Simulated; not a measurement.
**MgO (Fm-3m):P_Mg, thermodynamic levels from a 54-atom cell**

Aim: at which Fermi levels does P_Mg in MgO (Fm-3m) change its charge? The model is a cell of 54 host atoms with 1 Mg taken out and 1 P put in.

Program: an electronic-structure code. Level of theory: place-levels on r2SCAN runs: charge-transition levels and formation energies with image-charge correction and potential alignment at the atomic sites; PAW set soft_1. Results are calculated unless marked as measured.

**What experiment says.**

For MgO, rocksalt (bulk crystal), “Electronic structure of alkaline earth and post-transition metal oxides” (2009, arxiv:0908.1581) quotes earlier work: band gap (literature experimental gap) 7.83 eV [Literature value based on experiment; other listed experimental values range from 7.7 to …].

This is a report of a sequence of runs, with most program output left out.

## (1) Starting point

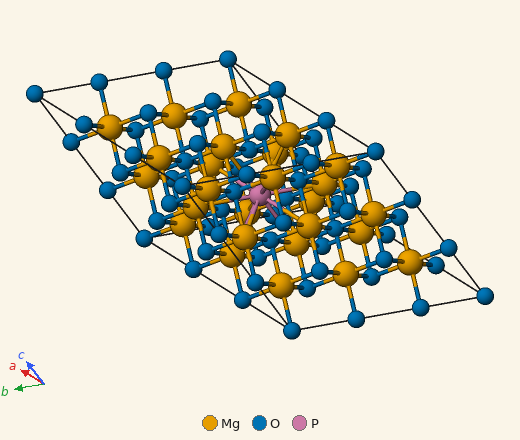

The starting structure, seen from a free direction (magnesium orange, oxygen blue, phosphorus pink). Bonds to atoms that aren't drawn are left out. Some periodic images of atoms are drawn too.

The cell holds 54 atoms: 26 Mg, 27 O and 1 P. Cell: a = 8.925 Å, b = 8.925 Å, c = 8.925 Å, α = 60.0°, β = 60.0°, γ = 60.0°. It derives from MgO (space group Fm-3m). Nearest the centre at fractional (0.667, 0.667, 0.333): P51 at 0.00 Å, O28 at 2.10 Å, O44 at 2.10 Å, O32 at 2.10 Å, O34 at 2.10 Å, O46 at 2.10 Å, O50 at 2.10 Å, Mg9 at 2.98 Å.

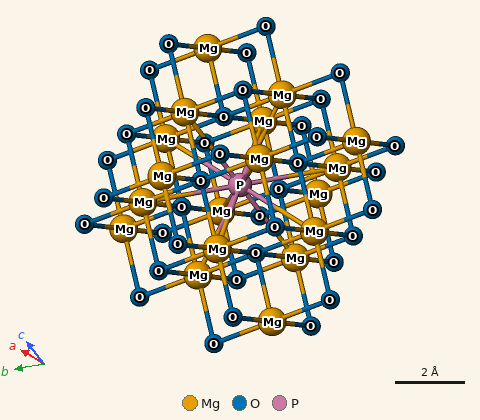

The atoms within 5 Å of the centre.

Screening for the image-charge correction: ε∞ = 3.24, ε0 = 10.37, from a response run on this crystal (DFPT, PBEsol) at that run's own cell.

The cell's shortest repeat is 8.9 Å.

## (2) Charge states

A transition level is the Fermi level at which two charge states cost the same, so each charge needs its own total energy, at its own relaxed structure.

Each atom starts 0.05 Å or so off its site in a random direction: a symmetric start keeps its symmetry, and would miss off-centre moves and Jahn–Teller distortions. Forces are taken at one point at (¼, ¼, ¼). The cell holds 1 electron more than the neutral one, with a uniform background that keeps it neutral on the whole.

The sampling was tested on the host first: at the k-points planned (1x1x1 shifted 0.25 0.25 0.25) its energy lies 0.020 eV an atom from the dense-mesh value, under the bound of 0.02 eV set for this test; that bounds the host's error, not the defect's.

One of the inputs; charge, spin and start change from state to state.

File qm1.relax/input.yaml:

```yaml
crystal:
  lattice:
    - [0.0, 6.31124291, 6.31124291]
    - [6.31124291, 0.0, 6.31124291]
    - [6.31124291, 6.31124291, 0.0]
  atoms:
    - { symbol: Mg, position: [0.0, 0.0, 0.0] }
    - { symbol: O, position: [0.16666667, 0.16666667, 0.16666667] }
[... 6 atom lines left out ...]
    - { symbol: Mg, position: [0.0, 0.33333333, 0.33333333] }
[... 3 atom lines left out ...]
    - { symbol: Mg, position: [0.0, 0.66666667, 0.0] }
[... 1 atom line left out ...]
    - { symbol: Mg, position: [0.0, 0.66666667, 0.33333333] }
[... 5 atom lines left out ...]
    - { symbol: Mg, position: [0.33333333, 0.0, 0.33333333] }
[... 6 atom lines left out ...]
    - { symbol: O, position: [0.5, 0.5, 0.5] }
[... 1 atom line left out ...]
    - { symbol: O, position: [0.5, 0.5, 0.83333333] }
[... 1 atom line left out ...]
    - { symbol: O, position: [0.5, 0.83333333, 0.16666667] }
    - { symbol: Mg, position: [0.33333333, 0.66666667, 0.33333333] }
    - { symbol: O, position: [0.5, 0.83333333, 0.5] }
    - { symbol: Mg, position: [0.33333333, 0.66666667, 0.66666667] }
[... 1 atom line left out ...]
    - { symbol: Mg, position: [0.66666667, 0.0, 0.0] }
[... 1 atom line left out ...]
    - { symbol: Mg, position: [0.66666667, 0.0, 0.33333333] }
[... 4 atom lines left out ...]
    - { symbol: O, position: [0.83333333, 0.5, 0.16666667] }
    - { symbol: Mg, position: [0.66666667, 0.33333333, 0.33333333] }
    - { symbol: O, position: [0.83333333, 0.5, 0.5] }
    - { symbol: Mg, position: [0.66666667, 0.33333333, 0.66666667] }
[... 1 atom line left out ...]
    - { symbol: Mg, position: [0.66666667, 0.66666667, 0.0] }
    - { symbol: O, position: [0.83333333, 0.83333333, 0.16666667] }
    - { symbol: P, position: [0.66666667, 0.66666667, 0.33333333] }
[... 1 atom line left out ...]
    - { symbol: Mg, position: [0.66666667, 0.66666667, 0.66666667] }
    - { symbol: O, position: [0.83333333, 0.83333333, 0.83333333] }
  host:
    repeats: [3, 3, 3]
    atoms:
      - { symbol: Mg, position: [0.0, 0.0, 0.0] }
      - { symbol: O, position: [0.5, 0.5, 0.5] }
total_charge: -1
basis:
  ecutwfc: 500
  xc_grid: 2
hamiltonian:
  xc: r2scan
  pseudopotentials: { kind: paw, paw: { folder: soft_1 } }
kpoints:
  mp_grid: { grid: [1, 1, 1], shift: [0.25, 0.25, 0.25] }
scf:
  occupations: { method: fixed }
  max_iter: 80
output:
  forces: true
  charged_corrections:
    epsilon: 3.24
    static_epsilon: 10.37
    defect_position: [0.666667, 0.666667, 0.333333]
relax:
  f_tol: 0.02
  max_steps: 80
  random_displacement: { amplitude: 0.05, seed: 3995 }
checkpoint:
  write: "../qm1.relax.run"
  compress: false
  write_wavefunctions: true
  write_every: 100000
```

The run is started by

```console
$ dft run input.yaml --threads 4 --pin off --max-ram 7536MiB --backend cpu --events-out ev --progress --plain --runs-dir out
```

Defect states can disperse in a cell of this size, so the energy is taken again at a 2×2×2 shifted mesh, on the relaxed structure.

The run of this state that the levels use, under r2SCAN:

File qm1.point/input.yaml:

```yaml
crystal:
  checkpoint: "../qm1.relax.run"
  host: checkpoint
total_charge: -1
basis:
  ecutwfc: 500
  xc_grid: 2
hamiltonian:
  xc: r2scan
  pseudopotentials: { kind: paw, paw: { folder: soft_1 } }
kpoints:
  mp_grid: { grid: [2, 2, 2], shift: [0.5, 0.5, 0.5] }
scf:
  occupations: { method: fermi_dirac, width: 0.01 }
  max_iter: 80
output:
  forces: true
  eigenvalues: true
  charged_corrections:
    epsilon: 3.24
    static_epsilon: 10.37
    defect_position: [0.666667, 0.666667, 0.333333]
  eigenstates: { localisation: true }
  populations: true
  band_densities: [{ bands: [v1, v1] }, { bands: [c1, c1] }]
  write_density: true
  write_potential: true
  volumetric_format: npy
checkpoint:
  read: "../qm1.relax.run"
  write: "../qm1.point.run"
  compress: false
  write_wavefunctions: false
  write_every: 100000
```

Relaxations under r2SCAN at one point at (¼, ¼, ¼); times on 4 threads of Arm Neoverse V2, shared host:

```
charge  moment (μB)  occupations    outcome  steps  largest displacement against the far atoms (Å)     time
    −1            0        fixed  converged     21                                            0.70  2.8 min
     0            1        fixed  converged     22                                            0.37  6.9 min
    +1            0        fixed  converged     14                                            0.35  1.9 min
    +2            1        fixed  converged     10                                            0.31  3.2 min
```

Single points under r2SCAN at a 2×2×2 shifted mesh; times on 4 threads of Arm Neoverse V2, shared host:

```
charge  moment (μB)  occupations    outcome     time
    −1            0  fermi-dirac  converged     50 s
     0            1  fermi-dirac  converged  1.9 min
    +1            0  fermi-dirac  converged     51 s
    +2            1  fermi-dirac  converged  1.9 min
```

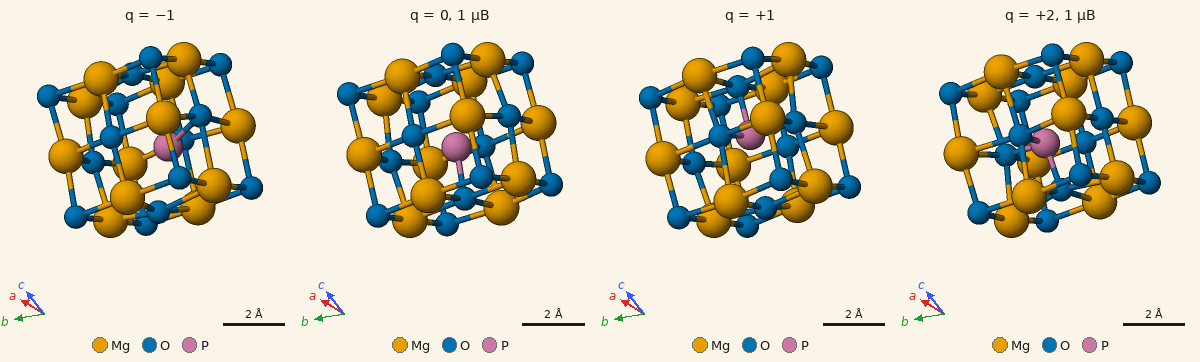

The structures near the centre after relaxation with r2SCAN, by charge.

Distances (Å) from P51 to the nearest atoms after relaxation with r2SCAN:

```
charge  moment (μB)      1.      2.      3.       4.       5.       6.
    −1            0  O 1.85  O 1.86  O 2.29  Mg 2.50  Mg 2.52  Mg 2.52
     0            1  O 1.78  O 1.78  O 2.43   O 2.44   O 2.48   O 2.49
    +1            0  O 1.73  O 1.73  O 1.73   O 2.49   O 2.49   O 2.49
    +2            1  O 1.66  O 1.66  O 1.66   O 2.30   O 2.30   O 2.30
```

## (3) Levels against the band edges, r2SCAN

A charged cell interacts with its images and the background, and its potential has another zero than the host's. place-levels removes the first by a point-charge model, screened by the static dielectric constant since the ions have relaxed around the charge, and the second by comparing potentials at atoms far from the defect.

The host is a run of the defect-free crystal in the same cutoffs, grids and k-points, so that basis and sampling errors cancel in part in the differences. The host is run in a cell of 2 atoms on a matching mesh. Its band edges are searched through the zone by a band path, so the gap is smaller than, or equal to, that on the mesh. Chemical potentials are energies per atom of Mg (hcp) and P (black phosphorus), run with the same functional and cutoff.

File levels.point.yaml:

```yaml
host:
  run: host.point.run
states: [qm1.point.run, q0_M1.point.run, qp1.point.run, qp2_M1.point.run]
geometry_from:
  qm1.point.run: qm1.relax.run
  q0_M1.point.run: q0_M1.relax.run
  qp1.point.run: qp1.relax.run
  qp2_M1.point.run: qp2_M1.relax.run
chemical_potentials:
  Mg:
    energy: -1926.407918
    dataset: "<sha256 of the dataset>"
  P:
    energy: -759.166194
    dataset: "<sha256 of the dataset>"
epsilon: 3.24
static_epsilon: 10.37
vertical:
  - { from: qm1.point.run, to: qm1.point_neutral.run }
  - { from: qp1.point.run, to: qp1.point_neutral.run }
  - { from: qp2_M1.point.run, to: qp2_M1.point_neutral.run }
```

The run is started by

```console
$ dft place-levels levels.point.yaml -- --threads 4 --pin off --max-ram 7536MiB
```

Run time: 0.34 s. Hardware: 4 threads of Arm Neoverse V2, shared host.

Levels between the charges placed, in eV above the valence top:

```
        gap (eV)  (+2/+1)  (+1/0)  (0/−1)
r2SCAN      5.68     1.94    4.62    4.92
```

Corrections by state:

```
charge  moment (μB)  image terms and alignment (eV)  band filling (eV)  ε used  over the lowest of its charge, as the program ranks them, band filling apart (eV)
    +2          1.0                           1.084                  -   10.37                                                                              0.000
    +1          0.0                           0.306                  -   10.37                                                                              0.000
     0          1.0                           0.000                  -       -                                                                              0.000
    −1          0.0                           0.195                  -   10.37                                                                              0.000
```

The charged structures listed were also run neutral, and place-levels reads from each pair, by the potential or the spins, how wide the charge is by which they differ; that can be the carrier of either run.

```
charge  rms radius (Å)  spread where it is widest against the cell (Å)  wide from (Å)  reading
    +2             3.0                                            1.80           1.26     wide
    +1             3.4                                            2.14           1.26     wide
    −1             1.3                                            0.75           1.26   narrow
```

The neutral runs of these pairs need not share the spin of the lowest neutral state, and very wide values only mean spread over the cell.

From the program's caveats on the states, each cut to its opening words:

- charge +2 (1 μB): it parts from the run at its places by a charge that spreads by about 1.8 Å along one vector (1.3 Å or more is wide), by its potential at epsilon 3.24, taken [...]
- charge +2 (1 μB), +1, 0 (1 μB), −1: its alignment with the host at atomic sites is doubtful: the cell is too small to show whether the defect's potential has decayed: take a larger one
- charge +2 (1 μB): the far atoms show a dipole or second moment of the defect's charge, for which the correction takes or leaves out 0.213 eV: further moments aren't read, and [...]
- charge +2 (1 μB), 0 (1 μB): flagged: stability check not made
- charge +1: it parts from the run at its places by a charge that spreads by about 2.1 Å along one vector (1.3 Å or more is wide), by its potential at epsilon 3.24, taken [...]
- charge +1: the far atoms show a dipole or second moment of the defect's charge, for which the correction takes or leaves out 0.418 eV: further moments aren't read, and [...]
- charge 0 (1 μB): the far atoms show a dipole or second moment of the defect's charge, for which the correction takes or leaves out 0.059 eV: further moments aren't read, and [...]

Chemical potentials of the elements' reference phases, run alike. Formation energies (elemental references), with the Fermi level at the valence top and at the conduction bottom (gap 5.68 eV):

```
charge  at valence top (eV)  at conduction bottom (eV)  correction included (eV)
    +2                 1.83                      13.19                      1.08
    +1                 3.77                       9.45                      0.31
     0                 8.39                       8.39                      0.00
    −1                13.31                       7.63                      0.19
```

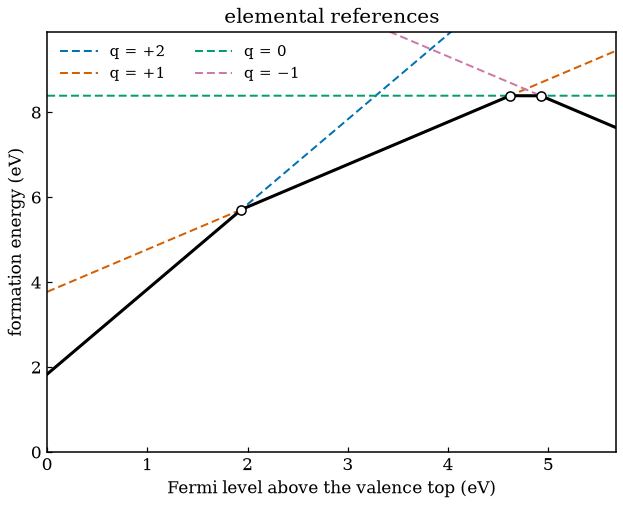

Formation energy against Fermi level; the thick line follows the lowest charge state and circles mark the transition levels.

## (4) The same at the relaxations' own k-points

The relaxations' own energies give the levels at their sampling, for comparison.

File levels.relax_mesh.yaml:

```yaml
host:
  run: host.relax.run
states: [qm1.relax.run, q0_M1.relax.run, qp1.relax.run, qp2_M1.relax.run]
chemical_potentials:
  Mg:
    energy: -1926.407918
    dataset: "<sha256 of the dataset>"
  P:
    energy: -759.166194
    dataset: "<sha256 of the dataset>"
```

The run is started by

```console
$ dft place-levels levels.relax_mesh.yaml -- --threads 4 --pin off --max-ram 7536MiB
```

The job ended after 0.11 s (4 threads).

Levels between neighbouring charges, in eV above the valence top:

```
                        gap (eV)  (+2/+1)  (+1/0)  (0/−1)
one point at (¼, ¼, ¼)      5.66     1.84    4.60    4.81
  a 2×2×2 shifted mesh      5.68     1.94    4.62    4.92
```

Going from one point at (¼, ¼, ¼) to a 2×2×2 shifted mesh moves the levels that carry no band-filling term by up to 0.11 eV and formation energies against the elements by up to 0.22 eV.

## (5) What came out

| Item | Value |
| --- | --- |
| gap of the host | 5.68 eV (r2SCAN) |
| level (plus 2/plus 1) | 1.94 eV above the valence top |
| level (plus 1/0) | 4.62 eV above the valence top |
| level (0/minus 1) | 4.92 eV above the valence top |
| lowest of the charges placed, just above the valence top (0.02 eV) | +2 |
| lowest of the charges placed, just below the conduction bottom (0.02 eV) | −1 |
| lowest formation energy at mid-gap of the charges run, elemental references | 6.61 eV |

What this shows: Of the charges placed (−1, 0, +1 and +2), the lowest changes at 1.94 eV (+2/+1), 4.62 eV (+1/0) and 4.92 eV (0/−1) above the valence top, in a gap of 5.68 eV. Charges above +2 and below −1 were not placed, so these runs say nothing of levels that involve them. States placed: +2 at 1 μB; +1 at 0 μB; 0 at 1 μB; −1 at 0 μB. Other spin states or structures, where not listed, weren't placed. P is taken at its element; compounds, which aren't counted here, bound the chemical potentials and would shift these formation energies. Going from one point at (¼, ¼, ¼) to a 2×2×2 shifted mesh moves the levels that carry no band-filling term by up to 0.11 eV and formation energies against the elements by up to 0.22 eV. The program doubts the alignment of potentials for at least one state, a sign that the cell is small. What this leaves open: the images are only 8.9 Å apart; r2SCAN makes the gap too small and tends to spread out bound carriers; where a gas molecule sets a chemical potential or the host's formation energy, its binding is uncorrected; force components of up to 0.16 eV/Å remain in a run at the final settings.

Computed beside measured:

| quantity | measured | r2SCAN |
| --- | --- | --- |
| band gap (least gap of the host) (eV) | 7.83 | 5.68 (-2.15 eV) |

Measured values from arxiv:0908.1581 (2009).

How well it matches: The band gap is off by -2.15 eV: a clear miss. Local and semilocal functionals usually give gaps below the measured ones. Zero-point and thermal motion shift the measured gap.

[Logs are printed without paths, hosts, clocks, repeated set-up lines and the standing remarks that a program may print on its own settings, such as how far it seeks lower states.]

[Hosts, paths, dates, database ids (printed as entryN), source tags and the programs' standing remarks are cut or masked in the printed files.]

[Where a table of states has a column of steps, it counts the stored structures, which are thinned; the runs took as many ionic steps or more.]

[A defect's name tells the site on which it was built; relaxed atoms can leave that site.]

[For some hosts the program warned that the k-mesh of the response run may be too coarse for force constants and the static dielectric constant; such warnings are not shown here.]
